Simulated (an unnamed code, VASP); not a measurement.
# CePd3: VASP beside the unnamed code

Wanted: the spread between two codes on one cell, functional and k mesh. The cell comes out of the VASP series on this material, whose earlier steps may have relaxed, scaled or displaced it; both programs get it as it stands.

Main program and level: unnamed code; plane waves, with VASP 6.6.1 beside it; relaxation of cell and atoms at PBEsol.

In doubt: a part-filled 4f shell, where there is one, can sit in one of many states, so energies may not be the lowest and differences between runs may mislead; derivatives with an open 4f shell can jump between states, which bears on forces and vibrations.

## (1) The starting structure

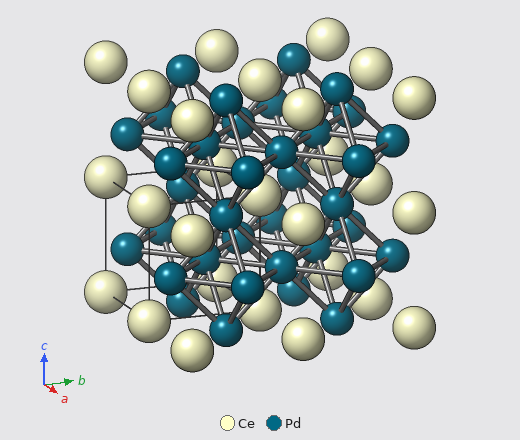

The starting structure, seen slightly off an axis (cerium light yellow, palladium blue). 2×2×2 cells are drawn. Some periodic images of atoms are drawn too.

Structure file:

```cif
data_structure
_symmetry_space_group_name_H-M 'P 1'
_symmetry_Int_Tables_number 1
_cell_length_a 4.0871
_cell_length_b 4.0871
_cell_length_c 4.0871
_cell_angle_alpha 90.000
_cell_angle_beta 90.000
_cell_angle_gamma 90.000
_cell_volume 68.27
loop_
_atom_site_label
_atom_site_type_symbol
_atom_site_fract_x
_atom_site_fract_y
_atom_site_fract_z
_atom_site_occupancy
Ce1 Ce 0.00000 0.00000 0.00000 1
Pd2 Pd 0.50000 0.50000 0.00000 1
Pd3 Pd 0.00000 0.50000 0.50000 1
Pd4 Pd 0.50000 0.00000 0.50000 1
```

## (2) the unnamed code: relaxation of cell and atoms, PBEsol

The unnamed code runs on its default PAW (the set named soft_2) files.

The relaxed volume is the usual yardstick between codes: its relative difference is about their pressure difference at one cell divided by the bulk modulus.

input.yaml

```yaml
crystal:
  lattice:
    - [4.0871255735, 0.0, 0.0]
    - [0.0, 4.0871255735, 0.0]
    - [0.0, 0.0, 4.0871255735]
  atoms:
    - { symbol: Ce, position: [0.0, 0.0, 0.0], spin: 1.0 }
    - { symbol: Pd, position: [0.5, 0.5, 0.0] }
    - { symbol: Pd, position: [0.0, 0.5, 0.5] }
    - { symbol: Pd, position: [0.5, 0.0, 0.5] }
hamiltonian:
  xc: pbesol
  pseudopotentials: { kind: paw }
magnetization:
  spin_polarized: true
kpoints:
  mp_grid: { grid: [8, 8, 8] }
scf:
  occupations: { method: methfessel_paxton, width: 0.15 }
relax:
  f_tol: 0.01
  max_steps: 60
  cell: { stress_tol: 0.05 }
output:
  forces: true
  stress: true
```

Started as:

```console
dft run input.yaml --threads 4 --pin off --max-ram 9216MiB --backend cpu --events-out ev --progress --plain --runs-dir out
```

Numbers of over 12 decimals in the logs are rounded to 6 here.

The log of the run:

```text
band count auto-derived: 43 (N_el = 66.0; filled up to band 33; 41 by the electrons, moments and atoms)
Engine: dft, x86_64-unknown-linux-gnu
Pseudopotentials: kind: paw
Pseudopotential: Ce, paw, valence charge 12, recommended cutoff 420 eV (normal), Ce.paw
Pseudopotential: Pd, paw, valence charge 18, recommended cutoff 420 eV (normal), Pd.paw
Functional definition: PBEsol
  exchange = pbesol_x
  correlation = pbesol_c
Crystal: 4 atoms, lattice volume = 68.274 Å³
Basis set: ecut = 420 eV, 1357 PW (Γ), exchange–correlation on 60×60×60 points (8 copies of the dense FFT grid, shifted against one another)
Bands: 43, of which v1, the nominal top of the filled ones, is band 33 counted from 1 (32 counted from 0)
Symmetry: 48 space group operations
Space group: Pm-3m (ITA 221), of the structure as read, at distance tolerance 4.1e-5 Å
Magnetic group: BNS 221.92 (UNI 1594), of the structure as read, at distance tolerance 4.1e-5 Å
k-points: 35 of 512
Non-local potential: Ce, projectors of the file, l = 0: 3, l = 1: 2, l = 2: 2, l = 3: 3
Non-local potential: Pd, projectors of the file, l = 0: 2, l = 1: 2, l = 2: 2, l = 3: 1
PAW form: soft (Blöchl's): semilocal exchange-correlation on the pseudo side does not see the compensation charge
PAW frozen core: Ce, regenerated for the run's functional, and the local potential with it (the file was generated under x = pbe(κ = 0.804, μ = 0.219515), c = pbe(β = 0.066725))
PAW frozen core: Pd, regenerated for the run's functional, and the local potential with it (the file was generated under x = pbe(κ = 0.804, μ = 0.219515), c = pbe(β = 0.066725))
PAW one-centre angular grid: Ce, 590 points (default); XC on 64 Gauss nodes
PAW one-centre angular grid: Pd, 590 points (default); XC on 64 Gauss nodes
Initial density: superposition of atomic densities (chi_scale 0.1, normalization cell, long waves kept (reshape's long-wave potential 0.00 eV rms))
Starting moments: Σ|m| = 1 μB on 1 of 4 sites
Initial wavefunctions: pseudopotential atomic-orbital guess
Functional: x = pbesol(κ = 0.804, μ = 0.123457), c = pbesol(β = 0.046)
SCF iter   1: F=—  HF=-27222.011700 eV  |F-HF|=—  |Δ(HF+E_count)|=         —  Δρ=1.53e-1 (↑1.52e-1 ↓1.53e-1)  dr2=7.86e1  dr2_m=4.56e-1  M=0.050 μB ∫|m|=0.188 μB  β_m=0.30  ethr=3.10e-3  ⟨swp⟩=5.0  Hψ=9878  notcnv=0
Mixer restart at iter 1: flushing history
preconditioner: auto → Kerker (q_TF=auto, 2.713 Å⁻¹)  [metal: Δε(μ)=0.026 eV  Ē_g=7.043 eV  σ=0.150 eV  W_gap=0.10  n_scr=26 (ndim 8)  ℏωp=28.4 eV  f_vac=0.001  D(μ)=1.77/eV (n_scr^D=6)]
spin=Collinear: Kerker preconditioning applied to the charge; magnetization (m = ρ↑ − ρ↓) channel mixes plain (no charge-response kernel on spin).
SCF iter   2: F=—  HF=-27210.326671 eV  |F-HF|=—  |Δ(HF+E_count)|=    1.17e1  Δρ=6.49e-2 (↑6.49e-2 ↓6.39e-2)  dr2=1.03e1  dr2_m=2.11e-1  M=0.052 μB ∫|m|=0.164 μB  β_m=0.39  ethr=3.10e-3  ⟨swp⟩=3.0  Hψ=7001  notcnv=0  defer=64
SCF iter   3: F=—  HF=-27208.159613 eV  |F-HF|=—  |Δ(HF+E_count)|=         —  Δρ=2.67e-2 (↑2.34e-2 ↓2.67e-2)  dr2=8.18e-1  dr2_m=3.29e-2  M=0.131 μB ∫|m|=0.197 μB  β_m=0.39  ethr=3.10e-3  ⟨swp⟩=3.2  Hψ=6232  notcnv=0  defer=5
Mixer restart at iter 3: flushing history
SCF iter   4: F=—  HF=-27208.043286 eV  |F-HF|=—  |Δ(HF+E_count)|=   1.16e-1  Δρ=1.72e-2 (↑1.43e-2 ↓1.72e-2)  dr2=3.25e-1  dr2_m=1.17e-2  M=0.142 μB ∫|m|=0.205 μB  β_m=0.68  ethr=1.24e-3  ⟨swp⟩=2.2  Hψ=3642  notcnv=0  defer=5
SCF iter   5: F=—  HF=-27207.996309 eV  |F-HF|=—  |Δ(HF+E_count)|=   4.70e-2  Δρ=2.83e-3 (↑2.83e-3 ↓2.46e-3)  dr2=2.75e-2  dr2_m=1.08e-4  M=0.156 μB ∫|m|=0.207 μB  β_m=0.84  ethr=4.92e-4  ⟨swp⟩=2.3  Hψ=5241  notcnv=0  defer=5
SCF iter   6: F=—  HF=-27208.003099 eV  |F-HF|=—  |Δ(HF+E_count)|=   6.79e-3  Δρ=2.19e-3 (↑2.19e-3 ↓1.36e-3)  dr2=7.64e-3  dr2_m=2.40e-4  M=0.168 μB ∫|m|=0.218 μB  β_m=0.92  ethr=4.16e-5  ⟨swp⟩=2.1  Hψ=5915  notcnv=0  defer=3
SCF iter   7: F=—  HF=-27208.004146 eV  |F-HF|=—  |Δ(HF+E_count)|=   1.05e-3  Δρ=6.85e-4 (↑6.85e-4 ↓4.80e-4)  dr2=1.82e-3  dr2_m=2.81e-5  M=0.174 μB ∫|m|=0.225 μB  β_m=0.96  ethr=1.16e-5  ⟨swp⟩=2.0  Hψ=5301  notcnv=0  defer=3
SCF iter   8: F=—  HF=-27208.003707 eV  |F-HF|=—  |Δ(HF+E_count)|=   4.40e-4  Δρ=3.11e-4 (↑2.36e-4 ↓3.11e-4)  dr2=1.82e-4  dr2_m=1.28e-6  M=0.179 μB ∫|m|=0.231 μB  β_m=0.98  ethr=2.76e-6  ⟨swp⟩=2.0  Hψ=4903  notcnv=0  defer=3
SCF iter   9: F=—  HF=-27208.003850 eV  |F-HF|=—  |Δ(HF+E_count)|=   1.44e-4  Δρ=1.44e-4 (↑6.26e-5 ↓1.44e-4)  dr2=1.64e-5  dr2_m=3.66e-6  M=0.179 μB ∫|m|=0.232 μB  β_m=0.99  ethr=2.75e-7  ⟨swp⟩=2.0  Hψ=5050  notcnv=0  defer=3
SCF iter  10: F=—  HF=-27207.972103 eV  |F-HF|=—  |Δ(HF+E_count)|=         —  Δρ=3.58e-3 (↑1.94e-3 ↓3.58e-3)  dr2=2.11e-3  dr2_m=4.70e-3  M=0.241 μB ∫|m|=0.296 μB  β_m=0.99  ethr=2.48e-8  ⟨swp⟩=2.0  Hψ=5112  notcnv=0  defer=3
Mixer restart at iter 10: flushing history
iteration 10: the input's own smearing fills from here on; a Gaussian of 0.15 eV has filled iterations ahead of it
SCF iter  11: F=—  HF=-27207.976313 eV  |F-HF|=—  |Δ(HF+E_count)|=   4.21e-3  S|Δr|=    0.00e0  Δρ=4.22e-3 (↑4.22e-3 ↓2.00e-3)  dr2=3.35e-2  dr2_m=7.81e-4  M=0.250 μB ∫|m|=0.332 μB  β_m=0.78  ethr=2.48e-8  ⟨swp⟩=3.7  Hψ=7826  notcnv=0  defer=3  recentre
SCF iter  12: F=—  HF=-27207.976872 eV  |F-HF|=—  |Δ(HF+E_count)|=   5.59e-4  S|Δr|=    0.00e0  Δρ=3.33e-3 (↑3.33e-3 ↓3.23e-3)  dr2=3.88e-2  dr2_m=9.21e-6  M=0.230 μB ∫|m|=0.300 μB  β_m=0.66  ethr=2.48e-8  ⟨swp⟩=4.1  Hψ=9046  notcnv=0  defer=2
SCF iter  13: F=—  HF=-27207.973451 eV  |F-HF|=—  |Δ(HF+E_count)|=   3.42e-3  S|Δr|=    0.00e0  Δρ=3.15e-4 (↑3.15e-4 ↓1.43e-4)  dr2=1.19e-4  dr2_m=9.29e-6  M=0.236 μB ∫|m|=0.318 μB  β_m=0.68  ethr=2.48e-8  ⟨swp⟩=3.1  Hψ=7869  notcnv=0  defer=2
SCF iter  14: F=—  HF=-27207.973434 eV  |F-HF|=—  |Δ(HF+E_count)|=   1.71e-5  S|Δr|=    0.00e0  Δρ=7.50e-5 (↑2.64e-5 ↓7.50e-5)  dr2=4.28e-6  dr2_m=8.45e-7  M=0.237 μB ∫|m|=0.319 μB  β_m=0.69  ethr=2.48e-8  ⟨swp⟩=2.0  Hψ=5569  notcnv=0  defer=2
SCF iter  15: F=—  HF=-27207.973433 eV  |F-HF|=—  |Δ(HF+E_count)|=   6.69e-7  S|Δr|=    0.00e0  Δρ=3.33e-5 (↑3.33e-5 ↓1.03e-5)  dr2=1.43e-6  dr2_m=1.50e-7  M=0.237 μB ∫|m|=0.320 μB  β_m=0.84  ethr=6.48e-9  ⟨swp⟩=2.2  Hψ=4475  notcnv=0  defer=2
SCF iter  16: F=—  HF=-27207.973433 eV  |F-HF|=—  |Δ(HF+E_count)|=   3.60e-8  S|Δr|=    0.00e0  Δρ=1.10e-5 (↑1.10e-5 ↓9.23e-6)  dr2=3.09e-7  dr2_m=2.81e-9  M=0.237 μB ∫|m|=0.320 μB  β_m=0.92  ethr=2.17e-9  ⟨swp⟩=1.9  Hψ=3583  notcnv=0  defer=2
SCF iter  17: F=-27207.973433 eV  HF=-27207.973433 eV  |F-HF|=2.24e-8  |Δ(HF+E_count)|=   2.72e-8  S|Δr|=    0.00e0  Δρ=2.79e-6 (↑2.79e-6 ↓2.74e-6)  dr2=2.26e-8  dr2_m=1.79e-10  M=0.237 μB ∫|m|=0.320 μB  ethr=1.52e-10  ⟨swp⟩=3.6  Hψ=8469  notcnv=0
SCF 1 converged in 17 iterations: F = -27207.973433 eV  dr2 = 2.26e-8
  greatest PAW one-centre occupation: 0.999 electrons in one spin orbital (limit 2), on the Pd atom at site 3 (counted from 0), in its partial waves of l = 0
relax step   1: F+E_penalty+E_count = -27207.97343284 eV  Δ(F+E_penalty+E_count) = +0.000e0 eV  max|allowed force component| = 6.153e-29 eV/Å  Δτ_max = 0.0000 Å  P = +0.153 GPa  Ω = 68.274 Å³  (17 SCF iters, dr2 threshold 1.00e-7 eV, accepted)
[...]
relax step   2: F+E_penalty+E_count = -27207.97329743 eV  Δ(F+E_penalty+E_count) = +1.354e-4 eV  max|allowed force component| = 4.273e-29 eV/Å  Δτ_max = 0.0000 Å  P = -0.290 GPa  Ω = 68.473 Å³  energy of the carried Pulay correction = -4.959e-5 eV  (7 SCF iters, dr2 threshold 5.83e-8 eV, rejected (line search))
[...]
relax step   3: F+E_penalty+E_count = -27207.97344828 eV  Δ(F+E_penalty+E_count) = -1.544e-5 eV  max|allowed force component| = 9.466e-30 eV/Å  Δτ_max = 0.0000 Å  P = -0.001 GPa  Ω = 68.342 Å³  energy of the carried Pulay correction = -1.710e-5 eV  (9 SCF iters, accepted)
[...]
relax step   4: F+E_penalty+E_count = -27207.97346908 eV  Δ(F+E_penalty+E_count) = -2.080e-5 eV  max|allowed force component| = 1.210e-29 eV/Å  Δτ_max = 0.0000 Å  P = -0.001 GPa  Ω = 68.342 Å³  stress off target by 1.04e-3 GPa  SCF on the basis re-selected at this cell (its energy is not comparable with the rows above)  (4 SCF iters)
basis re-selected at this cell: Δ(F+E_penalty+E_count) = -2.080e-5 eV, ΔP = -0.001 GPa vs the last step (what re-selecting the basis moved, of the pressure what is left beyond the Pulay correction that the steps carried, after the strain that the cell walked since its last selection, with what the two solves' SCF thresholds leave and, on support functions, any second-order correction that the steps lacked; it is no m [...]
SCF converged after 4 iterations
Stability not checked: this state was not tested for a lower state beside it, because cold or Methfessel-Paxton smearing, or corrected tetrahedra, fill the levels in a way that the test cannot read (fill_not_monotonic; see scf.lower_state_search)
Magnetization: 0.2370 μB (33.1185 up, 32.8815 down)
Absolute magnetization: 0.3208 μB (∫|ρ↑−ρ↓|, with the PAW one-centre terms)
Spin contamination: 0.0030 ħ² per cell (⟨S²⟩ above its minimum at these occupations)
Per-site moments (μB) at R_I (Å): [(0.264511, 1.192537), (-0.012722, 1.192537), (-0.012722, 1.192537), (-0.012722, 1.192537)]
Free energy (F): -27207.973469 eV
Harris-Foulkes:  -27207.973469 eV  (|F-HF|=1.09e-11)
Internal energy: -27208.001690 eV  (E = F + TS)
E sigma→0 (E₀):  -27207.980524 eV
Entropy (-TS):   0.028221 eV (7.055 meV/atom)
Fermi energy:    19.654859 eV
--- Per-component energies (eV) ---
  E_band       = -411.014058
  E_kinetic    = 1924.573813
  E_local      = -6240.156403  (includes V_loc(G=0)·N_el)
  E_nonlocal   = 609.552501
  E_hartree    = 2569.199165
  E_xc         = -730.438941
  E_vxc        = -888.039108  (∫ρ·V_xc dr)
  E_paw        = -16442.148487  (= ΣΔE_a)
  E_vpaw       = -955.343516  (= ΣTr[D̂ρ^β])
  E_aug_tail   = 0.000551  (compensation charges beyond the density's cutoff)
  E_ewald      = -8899.717758
  E_core_change = 1.133868  (= ΣΔE_core)
  E_smearing   = 0.028221  (= −TS)
  E_closure    = 0.000000  (closes the sum)
  Σ components = -27207.973469   (vs F -27207.973469, Δ=0.00e0)
--- Forces (eV/Å), atoms counted from 1 ---
  atom   1  Ce     0.00000000     0.00000000     0.00000000
  atom   2  Pd    -0.00000000     0.00000000    -0.00000000
  atom   3  Pd     0.00000000     0.00000000    -0.00000000
  atom   4  Pd    -0.00000000    -0.00000000    -0.00000000
  max |Σ_I F_I| component: 1.31e-29 eV/Å
--- Stress (GPa, compression-positive) ---
       -0.001042       0.000000       0.000000
        0.000000      -0.001042      -0.000000
        0.000000      -0.000000      -0.001042
  P = ⅓ Tr σ = -0.0010 GPa (-0.010 kbar)
--- Relaxed structure (3 steps of the walk, 2 accepted, 1 SCFs on fresh bases) ---
  F+E_penalty+E_count = -27207.97346908 eV   max|allowed force component| = 1.210e-29 eV/Å   (the final SCF, on the basis selected at the relaxed cell)
  cell:  # Å, volume = 68.3422 Å³
    - [4.088491, 0, 0]
    - [0, 4.088491, 0.0]
    - [0, 0.0, 4.088491]
  atoms:
    - { symbol: Ce, position: [0, 0, 0] }
    - { symbol: Pd, position: [0.5, 0.5, 0] }
    - { symbol: Pd, position: [0, 0.5, 0.5] }
    - { symbol: Pd, position: [0.5, 0, 0.5] }
```

The job ended after 12 s (4 threads of AMD EPYC 7B13 (Zen 3), shared host; peak memory 0.58 GiB; 41 s of CPU time).

(Continued in part 2 of 2.)

[Lines on the potential files, build, host, timing and source positions are cut from VASP's logs without a mark.]

[Logs are printed without paths, hosts, clocks, repeated set-up lines and the standing remarks that a program may print on its own settings, such as how far it seeks lower states.]

[Hosts, paths, dates, database ids (printed as entryN), source tags and the programs' standing remarks are cut or masked in the printed files.]
